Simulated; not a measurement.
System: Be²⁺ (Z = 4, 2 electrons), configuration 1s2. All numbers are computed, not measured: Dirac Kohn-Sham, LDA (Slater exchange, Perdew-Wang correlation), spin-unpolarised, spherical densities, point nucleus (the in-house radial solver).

```
Z 4
configuration [He]
relativity Dirac
functional lda,pw
spin unpolarised
j_filling energy
nucleus point
c 137.035999084
```

Wanted: the large and small radial components of the 1s1/2 spinor.

The spinor has κ = −1: the large component has l = 0 and 0 radial nodes, the small one has l = 1. The small component carries 0.018 % of the norm; ⟨r⟩ = 0.421 bohr and the eigenvalue is −130.8 eV.

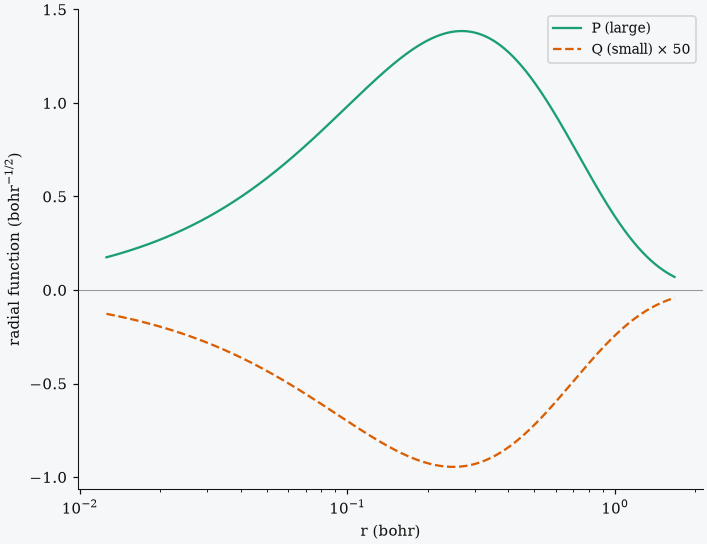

The run behind this took 0.02 s on one thread (processor not recorded).
